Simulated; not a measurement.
# GaSb: a line through a two-coordinate scan

How does the energy of GaSb (I-4m2, No. 119; 2 atoms in the cell) vary with lattice constant c, at lattice constant a (and b) = 5.661 Å?

Computed with an electronic-structure code (DFT PBE, scalar-relativistic, plane waves, PAW, unless a step's input says otherwise).

17 further runs of the same task are left out: 17 set aside as unsound or not needed.

## Step 1: The system as given

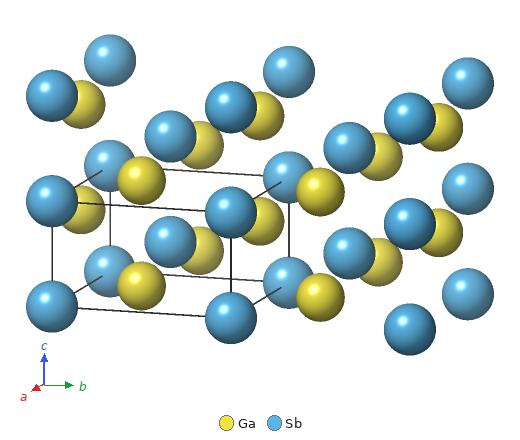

The starting structure, seen slightly off an axis (gallium yellow, antimony blue). 1×2×2 cells are drawn. Atoms on the faces are drawn again on the opposite ones. The cell drawn here is the conventional one.

Coordinates:

```
CELL_PARAMETERS angstrom
-2.76594 2.76594 1.58116
2.76594 -2.76594 1.58116
2.76594 2.76594 -1.58116
ATOMIC_POSITIONS crystal
Ga 0.25000 0.75000 0.50000
Sb 0.00000 0.00000 0.00000
```

It goes back to an entry of the Materials Project, which need not be the stable form.

It is the result of an earlier relaxation at this level (volume 24.19 Å³/atom; gap on the mesh: none (metal)).

## Step 2: Plan of the line

The energy is mapped over the lattice constants a and c of the conventional cell.

The axes are (1) lattice constant a (and b): 7 values from 5.145 to 5.919 Å; (2) lattice constant c: 7 values from 2.783 to 3.542 Å.

Nothing else is relaxed (symmetry fixes all fractional coordinates). Energies count from the relaxed crystal. Points are written as (first, second).

## Step 3: Point (5.661 Å, 2.783 Å)

Input file input.yaml:

```yaml
crystal:
  lattice:
    - [-2.8305, 2.8305, 1.3914]
    - [2.8305, -2.8305, 1.3914]
    - [2.8305, 2.8305, -1.3914]
  atoms:
    - { symbol: Ga, position: [0.25, 0.75, 0.5] }
    - { symbol: Sb, position: [0.0, 0.0, 0.0] }
basis:
  ecutwfc: 420
kpoints:
  mp_grid: { grid: [16, 16, 16] }
hamiltonian:
  xc: pbe
  pseudopotentials: { kind: paw, paw: { folder: soft_1 } }
scf:
  occupations: { method: gaussian, width: 0.15 }
output:
  forces: true
  stress: true
  eigenvalues: true
```

Launch:

```
dft run input.yaml --threads 1 --pin off --max-ram 2048MiB --backend cpu --events-out ev --progress --plain --runs-dir out
```

What it wrote:

```text
Warning: RAYON_NUM_THREADS=1 ignored (pool sized by the plan → 1); use --threads N
Engine: dft, x86_64-unknown-linux-gnu
Pseudopotentials: kind: paw
Pseudopotential: Ga, paw, valence charge 13, recommended cutoff 420 eV (normal), <dir>
Pseudopotential: Sb, paw, valence charge 15, recommended cutoff 420 eV (normal), <dir>
Functional definition: PBE
  parameter kappa = 0.804
  parameter beta = 0.06672455060314922
  exchange = pbe_x(kappa = kappa, mu = beta*pi^2/3)
  correlation = pbe_c(beta = beta)
Crystal: 2 atoms, lattice volume = 44.590 Å³
Basis set: ecut = 420 eV, 877 PW (Γ), exchange–correlation on 60×60×60 points (8 copies of the dense FFT grid, shifted against one another)
Bands: 18, of which v1, the nominal top of the filled ones, is band 14 counted from 1 (13 counted from 0)
Symmetry: 8 space group operations
Space group: I-4m2 (ITA 119), of the structure as read, at distance tolerance 3.5e-5 Å
k-points: 349 of 4096 (time reversal used)
Non-local potential: Ga, projectors of the file, l = 0: 2, l = 1: 2, l = 2: 3, l = 3: 1
Non-local potential: Sb, projectors of the file, l = 0: 2, l = 1: 2, l = 2: 2, l = 3: 1
PAW form: soft (Blöchl's): semilocal exchange-correlation on the pseudo side does not see the compensation charge
PAW one-centre angular grid: Ga, 590 points (default); XC on 64 Gauss nodes
PAW one-centre angular grid: Sb, 590 points (default); XC on 64 Gauss nodes
Initial density: superposition of atomic densities (chi_scale 0.1, normalization cell, long waves kept (reshape's long-wave potential 0.00 eV rms))
Initial wavefunctions: pseudopotential atomic-orbital guess
Functional: x = pbe(κ = 0.804, μ = 0.2195149727645171), c = pbe(β = 0.06672455060314922)
SCF iter   1: F=—  HF=-10267.393935 eV  |F-HF|=—  |Δ(HF+E_count)|=         —  Δρ=2.58e-2  dr2=3.32e-1  ethr=3.10e-3  ⟨swp⟩=5.9  Hψ=31581  notcnv=0
preconditioner: auto → Kerker (q_TF=auto, 2.525 Å⁻¹)  [metal: Δε(μ)=0.021 eV  Ē_g=21.162 eV  σ=0.150 eV  W_gap=0.08  n_scr=16 (ndim 8)  ℏωp=29.4 eV  f_vac=0.000  D(μ)=0.76/eV (n_scr^D=4)]
SCF iter   2: F=—  HF=-10267.340636 eV  |F-HF|=—  |Δ(HF+E_count)|=   5.33e-2  Δρ=1.54e-2  dr2=1.27e-1  ethr=1.19e-3  ⟨swp⟩=2.0  Hψ=10034  notcnv=0  defer=2
SCF iter   3: F=—  HF=-10267.311133 eV  |F-HF|=—  |Δ(HF+E_count)|=   2.95e-2  Δρ=2.51e-3  dr2=4.10e-3  ethr=4.52e-4  ⟨swp⟩=2.4  Hψ=9409  notcnv=0  defer=2
SCF iter   4: F=—  HF=-10267.309840 eV  |F-HF|=—  |Δ(HF+E_count)|=   1.29e-3  Δρ=1.60e-3  dr2=6.45e-4  ethr=1.47e-5  ⟨swp⟩=2.0  Hψ=9502  notcnv=0  defer=2
SCF iter   5: F=—  HF=-10267.309748 eV  |F-HF|=—  |Δ(HF+E_count)|=   9.17e-5  Δρ=5.07e-4  dr2=1.02e-4  ethr=2.31e-6  ⟨swp⟩=2.0  Hψ=8088  notcnv=0  defer=2
SCF iter   6: F=—  HF=-10267.309762 eV  |F-HF|=—  |Δ(HF+E_count)|=   1.35e-5  Δρ=1.31e-4  dr2=9.43e-6  ethr=3.65e-7  ⟨swp⟩=2.6  Hψ=9022  notcnv=0  defer=2
SCF iter   7: F=—  HF=-10267.309759 eV  |F-HF|=—  |Δ(HF+E_count)|=   2.16e-6  Δρ=3.28e-5  dr2=6.99e-7  ethr=3.37e-8  ⟨swp⟩=2.4  Hψ=9496  notcnv=0  defer=8
SCF iter   8: F=-10267.309760 eV  HF=-10267.309760 eV  |F-HF|=3.27e-11  |Δ(HF+E_count)|=   6.34e-8  Δρ=7.72e-6  dr2=2.11e-8  ethr=3.57e-10  ⟨swp⟩=6.5  Hψ=30550  notcnv=0
SCF 1 converged in 8 iterations: F = -10267.309760 eV  dr2 = 2.11e-8
SCF converged after 8 iterations
Free energy (F): -10267.309760 eV
Harris-Foulkes:  -10267.309760 eV  (|F-HF|=3.27e-11)
Internal energy: -10267.301070 eV  (E = F + TS)
E sigma→0 (E₀):  -10267.305415 eV
Entropy (-TS):   -0.008689 eV (-4.345 meV/atom)
Fermi energy:    11.261021 eV
--- Per-component energies (eV) ---
  E_band       = -164.697963
  E_kinetic    = 275.737027
  E_local      = -2720.900187  (includes V_loc(G=0)·N_el)
  E_nonlocal   = 293.680261
  E_hartree    = 1444.942165
  E_xc         = -163.315016
  E_vxc        = -148.149030  (∫ρ·V_xc dr)
  E_paw        = -6530.253832  (= ΣΔE_a)
  E_vpaw       = -754.947508  (= ΣTr[D̂ρ^β])
  E_aug_tail   = -0.000083  (compensation charges beyond the density's cutoff)
  E_ewald      = -2867.191405
  E_smearing   = -0.008689  (= −TS)
  E_closure    = 0.000000  (closes the sum)
  Σ components = -10267.309760   (vs F -10267.309760, Δ=0.00e0)
--- Forces (eV/Å), atoms counted from 1 ---
  atom   1  Ga     0.00000000    -0.00000000     0.00000000
  atom   2  Sb    -0.00000000     0.00000000     0.00000000
  max |Σ_I F_I| component: 5.03e-17 eV/Å
--- Stress (GPa, compression-positive) ---
        1.708229       0.000000      -0.000000
        0.000000       1.708229       0.000000
       -0.000000       0.000000      16.934792
  P = ⅓ Tr σ = 6.7837 GPa (67.837 kbar)
--- Band table (eV; the first three rows and the last of 349) ---
  k-point 0: bands = ["-18.1147", "-17.7738", "-17.7737", "-17.7558", "-17.7558", "-3.7851", "-3.5986", "-3.5969", "-3.4936", "-3.4936", "-1.4491", "6.9022", "8.4966", "8.4966", "13.9931", "17.3841", "17.3841", "19.5871"]
  k-point 1: bands = ["-18.1146", "-17.7739", "-17.7735", "-17.7558", "-17.7557", "-3.7847", "-3.5995", "-3.5964", "-3.4937", "-3.4935", "-1.4184", "6.5594", "8.5365", "8.7790", "14.1581", "17.0293", "17.1467", "19.6119"]
  k-point 2: bands = ["-18.1146", "-17.7741", "-17.7728", "-17.7558", "-17.7555", "-3.7838", "-3.6022", "-3.5951", "-3.4938", "-3.4930", "-1.3272", "5.8753", "8.6553", "9.2930", "14.6354", "16.2717", "16.5793", "19.5730"]
  k-point 348: bands = ["-18.1140", "-17.7800", "-17.7609", "-17.7542", "-17.7542", "-3.7784", "-3.6986", "-3.5649", "-3.4904", "-3.4904", "0.7557", "4.5235", "5.6786", "5.6786", "18.2729", "19.8619", "20.2251", "20.2251"]
```

Run time: 12 s. Hardware: 1 thread of Intel Xeon 6975P-C (Granite Rapids), shared host; peak memory 0.62 GiB.

That is 117 meV/atom from the zero.

## Step 4: The run at (5.661 Å, 2.909 Å)

input.yaml: that of step 3 with these lines changed.

```diff
@@ -2,5 +2,5 @@
   lattice:
-    - [-2.8305, 2.8305, 1.3914]
-    - [2.8305, -2.8305, 1.3914]
-    - [2.8305, 2.8305, -1.3914]
+    - [-2.8305, 2.8305, 1.45465]
+    - [2.8305, -2.8305, 1.45465]
+    - [2.8305, 2.8305, -1.45465]
   atoms:
```

Launch:

```
dft run input.yaml --threads 1 --pin off --max-ram 2048MiB --backend cpu --events-out ev --progress --plain --runs-dir out
```

What it wrote:

```text
Warning: RAYON_NUM_THREADS=1 ignored (pool sized by the plan → 1); use --threads N
[... 9 set-up lines as earlier in the session ...]
Crystal: 2 atoms, lattice volume = 46.617 Å³
Basis set: ecut = 420 eV, 925 PW (Γ), exchange–correlation on 60×60×60 points (8 copies of the dense FFT grid, shifted against one another)
Bands: 18, of which v1, the nominal top of the filled ones, is band 14 counted from 1 (13 counted from 0)
[... 1 set-up line as earlier in the session ...]
Space group: I-4m2 (ITA 119), of the structure as read, at distance tolerance 3.6e-5 Å
k-points: 349 of 4096 (time reversal used)
[... 8 set-up lines as earlier in the session ...]
SCF iter   1: F=—  HF=-10267.542699 eV  |F-HF|=—  |Δ(HF+E_count)|=         —  Δρ=2.49e-2  dr2=3.07e-1  ethr=3.10e-3  ⟨swp⟩=5.9  Hψ=31409  notcnv=0
preconditioner: auto → Kerker (q_TF=auto, 2.506 Å⁻¹)  [metal: Δε(μ)=0.022 eV  Ē_g=20.934 eV  σ=0.150 eV  W_gap=0.08  n_scr=16 (ndim 8)  ℏωp=28.8 eV  f_vac=0.000  D(μ)=0.69/eV (n_scr^D=4)]
SCF iter   2: F=—  HF=-10267.491461 eV  |F-HF|=—  |Δ(HF+E_count)|=   5.12e-2  Δρ=1.47e-2  dr2=1.14e-1  ethr=1.10e-3  ⟨swp⟩=2.0  Hψ=9921  notcnv=0  defer=7
SCF iter   3: F=—  HF=-10267.465253 eV  |F-HF|=—  |Δ(HF+E_count)|=   2.62e-2  Δρ=2.57e-3  dr2=3.62e-3  ethr=4.07e-4  ⟨swp⟩=2.8  Hψ=11175  notcnv=0  defer=7
SCF iter   4: F=—  HF=-10267.463702 eV  |F-HF|=—  |Δ(HF+E_count)|=   1.55e-3  Δρ=1.43e-3  dr2=5.39e-4  ethr=1.29e-5  ⟨swp⟩=2.0  Hψ=9408  notcnv=0  defer=7
SCF iter   5: F=—  HF=-10267.463696 eV  |F-HF|=—  |Δ(HF+E_count)|=   5.61e-6  Δρ=4.80e-4  dr2=8.30e-5  ethr=1.93e-6  ⟨swp⟩=2.0  Hψ=8051  notcnv=0  defer=7
SCF iter   6: F=—  HF=-10267.463712 eV  |F-HF|=—  |Δ(HF+E_count)|=   1.63e-5  Δρ=1.09e-4  dr2=6.41e-6  ethr=2.97e-7  ⟨swp⟩=2.0  Hψ=7521  notcnv=0  defer=13
SCF iter   7: F=—  HF=-10267.463714 eV  |F-HF|=—  |Δ(HF+E_count)|=   1.84e-6  Δρ=2.77e-5  dr2=4.99e-7  ethr=2.29e-8  ⟨swp⟩=2.1  Hψ=9295  notcnv=0  defer=13
SCF iter   8: F=-10267.463714 eV  HF=-10267.463714 eV  |F-HF|=4.04e-9  |Δ(HF+E_count)|=   8.49e-8  Δρ=6.24e-6  dr2=2.08e-8  ethr=3.57e-10  ⟨swp⟩=6.5  Hψ=29643  notcnv=0
SCF 1 converged in 8 iterations: F = -10267.463714 eV  dr2 = 2.08e-8
SCF converged after 8 iterations
Free energy (F): -10267.463714 eV
Harris-Foulkes:  -10267.463714 eV  (|F-HF|=4.04e-9)
Internal energy: -10267.455813 eV  (E = F + TS)
E sigma→0 (E₀):  -10267.459764 eV
Entropy (-TS):   -0.007901 eV (-3.951 meV/atom)
Fermi energy:    10.593555 eV
--- Per-component energies (eV) ---
  E_band       = -181.595731
  E_kinetic    = 274.129170
  E_local      = -2777.954870  (includes V_loc(G=0)·N_el)
  E_nonlocal   = 293.208486
  E_hartree    = 1465.267125
  E_xc         = -162.637503
  E_vxc        = -147.219168  (∫ρ·V_xc dr)
  E_paw        = -6529.862238  (= ΣΔE_a)
  E_vpaw       = -754.289156  (= ΣTr[D̂ρ^β])
  E_aug_tail   = -0.000070  (compensation charges beyond the density's cutoff)
  E_ewald      = -2829.605914
  E_smearing   = -0.007901  (= −TS)
  E_closure    = 0.000000  (closes the sum)
  Σ components = -10267.463714   (vs F -10267.463714, Δ=0.00e0)
--- Forces (eV/Å), atoms counted from 1 ---
  atom   1  Ga     0.00000000    -0.00000000     0.00000000
  atom   2  Sb    -0.00000000     0.00000000     0.00000000
  max |Σ_I F_I| component: 5.03e-17 eV/Å
--- Stress (GPa, compression-positive) ---
       -0.107138       0.000000      -0.000000
        0.000000      -0.107138       0.000000
       -0.000000       0.000000       7.925805
  P = ⅓ Tr σ = 2.5705 GPa (25.705 kbar)
--- Band table (eV; the first three rows and the last of 349) ---
  k-point 0: bands = ["-18.6219", "-18.3886", "-18.3886", "-18.3856", "-18.3856", "-4.3938", "-4.2517", "-4.2490", "-4.1820", "-4.1820", "-1.7104", "6.5980", "8.1607", "8.1607", "13.5609", "16.9694", "16.9694", "17.6878"]
  k-point 1: bands = ["-18.6218", "-18.3887", "-18.3883", "-18.3856", "-18.3855", "-4.3935", "-4.2525", "-4.2486", "-4.1820", "-4.1818", "-1.6795", "6.2500", "8.2002", "8.4462", "13.7278", "16.5920", "16.7397", "17.7129"]
  k-point 2: bands = ["-18.6218", "-18.3889", "-18.3877", "-18.3856", "-18.3854", "-4.3926", "-4.2549", "-4.2473", "-4.1821", "-4.1812", "-1.5874", "5.5602", "8.3178", "8.9605", "14.2109", "15.8313", "16.1853", "17.6708"]
  k-point 348: bands = ["-18.6213", "-18.3943", "-18.3840", "-18.3840", "-18.3769", "-4.3871", "-4.3358", "-4.2200", "-4.1783", "-4.1783", "0.5185", "4.1624", "5.3289", "5.3289", "16.3495", "17.9512", "19.8379", "19.8379"]
```

It took 13 s on 1 thread of Intel Xeon 6975P-C (Granite Rapids), shared host; peak memory 0.62 GiB.

That is 40 meV/atom from the zero.

## Step 5: Point (5.661 Å, 3.036 Å)

input.yaml: that of step 4 with these lines changed.

```diff
@@ -2,5 +2,5 @@
   lattice:
-    - [-2.8305, 2.8305, 1.45465]
-    - [2.8305, -2.8305, 1.45465]
-    - [2.8305, 2.8305, -1.45465]
+    - [-2.8305, 2.8305, 1.5179]
+    - [2.8305, -2.8305, 1.5179]
+    - [2.8305, 2.8305, -1.5179]
   atoms:
```

Launch:

```
dft run input.yaml --threads 1 --pin off --max-ram 2048MiB --backend cpu --events-out ev --progress --plain --runs-dir out
```

What it wrote:

```text
Warning: RAYON_NUM_THREADS=1 ignored (pool sized by the plan → 1); use --threads N
[... 9 set-up lines as earlier in the session ...]
Crystal: 2 atoms, lattice volume = 48.644 Å³
Basis set: ecut = 420 eV, 941 PW (Γ), exchange–correlation on 60×60×60 points (8 copies of the dense FFT grid, shifted against one another)
Bands: 18, of which v1, the nominal top of the filled ones, is band 14 counted from 1 (13 counted from 0)
[... 1 set-up line as earlier in the session ...]
Space group: I-4m2 (ITA 119), of the structure as read, at distance tolerance 3.7e-5 Å
k-points: 349 of 4096 (time reversal used)
[... 8 set-up lines as earlier in the session ...]
SCF iter   1: F=—  HF=-10267.597577 eV  |F-HF|=—  |Δ(HF+E_count)|=         —  Δρ=2.41e-2  dr2=2.87e-1  ethr=3.10e-3  ⟨swp⟩=5.9  Hψ=31383  notcnv=0
preconditioner: auto → Kerker (q_TF=auto, 2.488 Å⁻¹)  [metal: Δε(μ)=0.003 eV  Ē_g=14.514 eV  σ=0.150 eV  W_gap=0.01  n_scr=16 (ndim 8)  ℏωp=22.6 eV  f_vac=0.000  D(μ)=0.90/eV (n_scr^D=4)]
SCF iter   2: F=—  HF=-10267.548427 eV  |F-HF|=—  |Δ(HF+E_count)|=   4.92e-2  Δρ=1.40e-2  dr2=1.04e-1  ethr=1.02e-3  ⟨swp⟩=1.9  Hψ=9791  notcnv=0  defer=13
SCF iter   3: F=—  HF=-10267.525091 eV  |F-HF|=—  |Δ(HF+E_count)|=   2.33e-2  Δρ=2.70e-3  dr2=3.50e-3  ethr=3.70e-4  ⟨swp⟩=3.0  Hψ=11860  notcnv=0  defer=13
SCF iter   4: F=—  HF=-10267.523139 eV  |F-HF|=—  |Δ(HF+E_count)|=   1.95e-3  Δρ=1.31e-3  dr2=4.85e-4  ethr=1.25e-5  ⟨swp⟩=2.0  Hψ=9397  notcnv=0  defer=13
SCF iter   5: F=—  HF=-10267.523205 eV  |F-HF|=—  |Δ(HF+E_count)|=   6.57e-5  Δρ=4.53e-4  dr2=7.37e-5  ethr=1.73e-6  ⟨swp⟩=2.0  Hψ=8142  notcnv=0  defer=13
SCF iter   6: F=—  HF=-10267.523221 eV  |F-HF|=—  |Δ(HF+E_count)|=   1.61e-5  Δρ=9.14e-5  dr2=4.43e-6  ethr=2.63e-7  ⟨swp⟩=2.1  Hψ=7284  notcnv=0  defer=24
SCF iter   7: F=—  HF=-10267.523222 eV  |F-HF|=—  |Δ(HF+E_count)|=   1.80e-6  Δρ=2.45e-5  dr2=3.53e-7  ethr=1.58e-8  ⟨swp⟩=2.0  Hψ=9397  notcnv=0  defer=24
SCF iter   8: F=-10267.523222 eV  HF=-10267.523222 eV  |F-HF|=1.13e-8  |Δ(HF+E_count)|=   8.41e-8  Δρ=5.78e-6  dr2=2.31e-8  ethr=3.57e-10  ⟨swp⟩=6.6  Hψ=29926  notcnv=0
SCF 1 converged in 8 iterations: F = -10267.523222 eV  dr2 = 2.31e-8
SCF converged after 8 iterations
Free energy (F): -10267.523222 eV
Harris-Foulkes:  -10267.523222 eV  (|F-HF|=1.13e-8)
Internal energy: -10267.513495 eV  (E = F + TS)
E sigma→0 (E₀):  -10267.518359 eV
Entropy (-TS):   -0.009728 eV (-4.864 meV/atom)
Fermi energy:    9.977537 eV
--- Per-component energies (eV) ---
  E_band       = -197.318785
  E_kinetic    = 272.876472
  E_local      = -2836.828830  (includes V_loc(G=0)·N_el)
  E_nonlocal   = 292.783031
  E_hartree    = 1486.940522
  E_xc         = -162.093912
  E_vxc        = -146.462788  (∫ρ·V_xc dr)
  E_paw        = -6529.437337  (= ΣΔE_a)
  E_vpaw       = -753.560561  (= ΣTr[D̂ρ^β])
  E_aug_tail   = -0.000056  (compensation charges beyond the density's cutoff)
  E_ewald      = -2791.753383
  E_smearing   = -0.009728  (= −TS)
  E_closure    = -0.000000  (closes the sum)
  Σ components = -10267.523222   (vs F -10267.523222, Δ=0.00e0)
--- Forces (eV/Å), atoms counted from 1 ---
  atom   1  Ga     0.00000000    -0.00000000     0.00000000
  atom   2  Sb    -0.00000000     0.00000000     0.00000000
  max |Σ_I F_I| component: 4.86e-17 eV/Å
--- Stress (GPa, compression-positive) ---
       -1.310295       0.000000       0.000000
        0.000000      -1.310295       0.000000
        0.000000       0.000000       1.976735
  P = ⅓ Tr σ = -0.2146 GPa (-2.146 kbar)
--- Band table (eV; the first three rows and the last of 349) ---
  k-point 0: bands = ["-19.1234", "-18.9669", "-18.9669", "-18.9588", "-18.9587", "-4.9694", "-4.8567", "-4.8531", "-4.8138", "-4.8138", "-1.9672", "6.2992", "7.8360", "7.8360", "13.1661", "16.0040", "16.5234", "16.5234"]
  k-point 1: bands = ["-19.1234", "-18.9669", "-18.9668", "-18.9589", "-18.9585", "-4.9691", "-4.8574", "-4.8527", "-4.8138", "-4.8135", "-1.9360", "5.9477", "7.8749", "8.1238", "13.3338", "15.8423", "16.3077", "16.3344"]
  k-point 2: bands = ["-19.1234", "-18.9670", "-18.9666", "-18.9591", "-18.9579", "-4.9683", "-4.8595", "-4.8516", "-4.8139", "-4.8129", "-1.8434", "5.2547", "7.9908", "8.6378", "13.8190", "15.2635", "15.7786", "16.1255"]
  k-point 348: bands = ["-19.1230", "-18.9652", "-18.9652", "-18.9639", "-18.9481", "-4.9632", "-4.9288", "-4.8267", "-4.8097", "-4.8097", "0.2767", "3.8204", "5.0012", "5.0012", "14.6733", "16.2775", "19.3998", "19.3998"]
```

It took 13 s on 1 thread of Intel Xeon 6975P-C (Granite Rapids), shared host; peak memory 0.63 GiB.

That is 11 meV/atom from the zero.

## Step 6: The run at (5.661 Å, 3.289 Å)

input.yaml: that of step 5 with these lines changed.

```diff
@@ -2,5 +2,5 @@
   lattice:
-    - [-2.8305, 2.8305, 1.5179]
-    - [2.8305, -2.8305, 1.5179]
-    - [2.8305, 2.8305, -1.5179]
+    - [-2.8305, 2.8305, 1.6444]
+    - [2.8305, -2.8305, 1.6444]
+    - [2.8305, 2.8305, -1.6444]
   atoms:
```

Launch:

```
dft run input.yaml --threads 1 --pin off --max-ram 2048MiB --backend cpu --events-out ev --progress --plain --runs-dir out
```

What it wrote:

```text
[... 33 lines left out ...]
SCF 1 converged in 8 iterations: F = -10267.492581 eV  dr2 = 1.40e-8
SCF converged after 8 iterations
Free energy (F): -10267.492581 eV
Harris-Foulkes:  -10267.492581 eV  (|F-HF|=2.64e-9)
Internal energy: -10267.483394 eV  (E = F + TS)
E sigma→0 (E₀):  -10267.487988 eV
Entropy (-TS):   -0.009188 eV (-4.594 meV/atom)
Fermi energy:    8.831352 eV
--- Per-component energies (eV) ---
  E_band       = -225.864102
  E_kinetic    = 271.015849
  E_local      = -2956.895353  (includes V_loc(G=0)·N_el)
  E_nonlocal   = 292.146955
  E_hartree    = 1532.746271
  E_xc         = -161.230109
  E_vxc        = -145.253212  (∫ρ·V_xc dr)
  E_paw        = -6528.744979  (= ΣΔE_a)
  E_vpaw       = -752.365581  (= ΣTr[D̂ρ^β])
  E_aug_tail   = -0.000039  (compensation charges beyond the density's cutoff)
  E_ewald      = -2716.521989
  E_smearing   = -0.009188  (= −TS)
  E_closure    = 0.000000  (closes the sum)
  Σ components = -10267.492581   (vs F -10267.492581, Δ=0.00e0)
--- Forces (eV/Å), atoms counted from 1 ---
  atom   1  Ga     0.00000000     0.00000000     0.00000000
  atom   2  Sb    -0.00000000     0.00000000     0.00000000
  max |Σ_I F_I| component: 5.53e-17 eV/Å
--- Stress (GPa, compression-positive) ---
       -3.470220       0.000000       0.000000
        0.000000      -3.470220       0.000000
        0.000000       0.000000      -3.606870
  P = ⅓ Tr σ = -3.5158 GPa (-35.158 kbar)
--- Band table (eV; the first three rows and the last of 349) ---
  k-point 0: bands = ["-20.0916", "-20.0209", "-20.0209", "-20.0000", "-19.9994", "-6.0208", "-5.9413", "-5.9360", "-5.9337", "-5.9337", "-2.4761", "5.6913", "7.2098", "7.2098", "12.4679", "13.2331", "15.4893", "15.4893"]
  k-point 1: bands = ["-20.0916", "-20.0209", "-20.0208", "-20.0000", "-19.9992", "-6.0206", "-5.9420", "-5.9358", "-5.9337", "-5.9334", "-2.4449", "5.3415", "7.2468", "7.4957", "12.6334", "13.1812", "15.1283", "15.3148"]
  k-point 2: bands = ["-20.0916", "-20.0209", "-20.0206", "-20.0002", "-19.9988", "-6.0199", "-5.9437", "-5.9351", "-5.9336", "-5.9325", "-2.3520", "4.6523", "7.3572", "8.0052", "13.0242", "13.1108", "14.5685", "14.8697"]
  k-point 348: bands = ["-20.0915", "-20.0190", "-20.0190", "-20.0041", "-19.9908", "-6.0162", "-5.9967", "-5.9290", "-5.9290", "-5.9143", "-0.2423", "3.1768", "4.3995", "4.3995", "11.9285", "13.5357", "18.3411", "18.3411"]
```

Run time: 14 s. Hardware: 1 thread of Intel Xeon 6975P-C (Granite Rapids), shared host; peak memory 0.66 GiB.

That is 26 meV/atom from the zero.

[end of part 1 of 2]
